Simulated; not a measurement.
**Run report: Rb₂NiO₂, single-point calculation (part 1 of 2)**

System: Rb₂NiO₂ (I4/mmm, 5 atoms in the cell).
Method: DFT PBE+U, scalar-relativistic, plane waves, PAW, Ueff = 6.2 eV on Ni d, spin-polarised.

The structure derives from an entry of the Crystallography Open Database. It belongs to a series of runs on one base structure; here: volume fm: 1.1 V/V0. Figures and captions count atoms from 1; the log counts them from 0 in places.

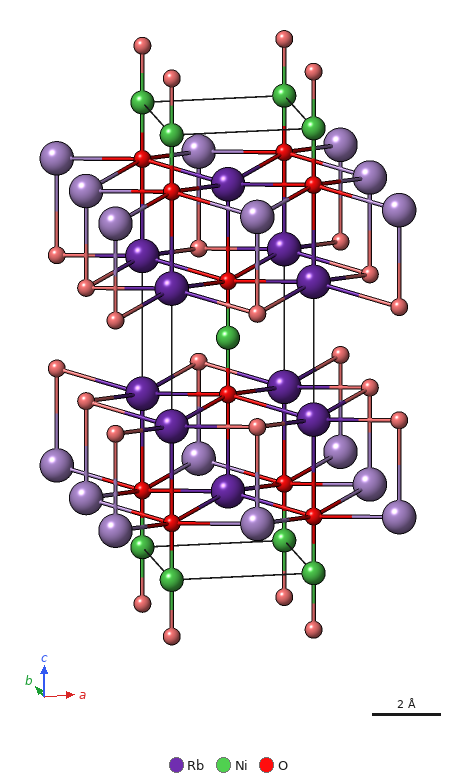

*The structure as given in the input (ball-and-stick view of the cell 2 times as large as that of the calculation, set on its symmetry axes, seen slightly off an axis; neighbours outside the cell are drawn fainter).*

The input
```yaml
crystal:
  lattice:
    - [-2.1502394805, 2.1502394805, 6.7851771989]
    - [2.1502394805, -2.1502394805, 6.7851771989]
    - [2.1502394805, 2.1502394805, -6.7851771989]
  atoms:
    - { symbol: Rb, position: [0.3451, 0.3451, 0.0] }
    - { symbol: Rb, position: [0.6549, 0.6549, 0.0] }
    - { symbol: Ni, position: [0.0, 0.0, 0.0], spin: 2.0 }
    - { symbol: O, position: [0.1273, 0.1273, 0.0] }
    - { symbol: O, position: [0.8727, 0.8727, 0.0] }
basis:
  ecutwfc: 420
kpoints:
  mp_grid: { grid: [8, 8, 8] }
hamiltonian:
  xc: pbe
  hubbard: { sites: [{ species: Ni, l: d, u_eff: 6.2 }] }
scf:
  occupations: { method: gaussian, width: 0.02 }
output:
  forces: true
  stress: true
  eigenvalues: true
  populations: true
  write_density: true
  write_potential: true
  elf: true
  volumetric_format: npy
magnetization:
  spin_polarized: true
```

Run as:
```bash
dft run input.yaml --threads 1 --pin off --max-ram 2560MiB --backend cpu --events-out ev --progress --plain --runs-dir out
```

The program's output
```
basis.fft_grid_basis auto: the FFT boxes are laid along the combinations [[1, -1, 0], [0, 1, 0], [1, 0, 1]] of the cell's own vectors, 6.082, 7.435 and 4.300 Å long. The dense box has 45×50×30 points. Along the cell's own vectors, as sized, it would have 50×50×50, 1.85 times as many. Of the 16 symmetry operations that the crystal satisfies within crystal.symmetry.tolerance (time reversal apart; of a slab, those that keep its plane) the dense box along the cell's own vectors carries 16, and the one as laid loses 14 of those. basis.fft_grid_basis: typed keeps the cell's own vectors: state it where this run's energies or levels are differenced outside the engine with another run's, or held beside a run that keeps those vectors. Those combinations have planes normal to reciprocal vector 3, as the cell's own vectors have. Each planar average written beside output.write_density, output.write_potential has a row for each plane of the box: 30. The volumetric files lie along those combinations, not along the cell's own vectors: a cube or XSF file states them, and fields.json those of NumPy files.
Rb: projections on atomic orbitals take those of the free atom [Ar 3d10] 4s2 4p6 5s1, of charge +0.00 (hamiltonian.pseudopotentials.projection_atoms); the dataset's partial waves leave at most 2.5e-6 of an orbital's norm unspanned inside its sphere
Ni: projections on atomic orbitals take those of the free atom [Ne] 3s2 3p6 3d8 4s2, of charge +0.00 (hamiltonian.pseudopotentials.projection_atoms); the dataset's partial waves leave at most 1.6e-6 of an orbital's norm unspanned inside its sphere
O: projections on atomic orbitals take those of the free atom [He] 2s2 2p4, of charge +0.00 (hamiltonian.pseudopotentials.projection_atoms); the dataset's partial waves leave at most 1.9e-8 of an orbital's norm unspanned inside its sphere
Engine: dft, aarch64-unknown-linux-gnu
Pseudopotentials: kind: paw
Pseudopotential: Rb, paw, valence charge 9, recommended cutoff 420 eV (normal), Rb.paw
Pseudopotential: Ni, paw, valence charge 18, recommended cutoff 420 eV (normal), Ni.paw
Pseudopotential: O, paw, valence charge 6, recommended cutoff 420 eV (normal), O.paw
Functional definition: PBE
  parameter kappa = 0.804
  parameter beta = 0.06672455060314922
  exchange = pbe_x(kappa = kappa, mu = beta*pi^2/3)
  correlation = pbe_c(beta = beta)
Crystal: 5 atoms, lattice volume = 125.486 Å³
Basis set: ecut = 420 eV, 2447 PW (Γ), FFT grids on a1−a2, a2, a1+a3, exchange–correlation on 90×100×60 points (8 copies of the dense FFT grid, shifted against one another)
Bands: 30, of which v1, the nominal top of the filled ones, is band 24 counted from 1 (23 counted from 0)
Symmetry: 16 space group operations
Space group: I4/mmm (ITA 139), of the structure as read, at distance tolerance 5.0e-5 Å
Magnetic group: BNS 139.531 (UNI 1191), of the structure as read, at distance tolerance 5.0e-5 Å
k-points: 59 of 512
Non-local potential: Rb, projectors of the file, l = 0: 3, l = 1: 2, l = 2: 2
Non-local potential: Ni, projectors of the file, l = 0: 3, l = 1: 2, l = 2: 3, l = 3: 1
Non-local potential: O, projectors of the file, l = 0: 2, l = 1: 2, l = 2: 1
PAW form: soft (Blöchl's): semilocal exchange-correlation on the pseudo side does not see the compensation charge
PAW one-centre angular grid: Rb, 110 points (default); XC on 64 Gauss nodes
PAW one-centre angular grid: Ni, 590 points (default); XC on 64 Gauss nodes
PAW one-centre angular grid: O, 110 points (default); XC on 64 Gauss nodes
Initial density: superposition of atomic densities (chi_scale 0.1, normalization cell, long waves kept (reshape's long-wave potential 0.07 eV rms))
Starting moments: Σ|m| = 2 μB on 1 of 5 sites
Initial wavefunctions: pseudopotential atomic-orbital guess
Functional: x = pbe(κ = 0.804, μ = 0.2195149727645171), c = pbe(β = 0.06672455060314922)
```

Run time: the PBE+U single point behind this (5 atoms in its input) took 95 s on one thread of Arm Neoverse V2, with a peak memory of 1.1 GiB. The host was shared, and the program was a development build.
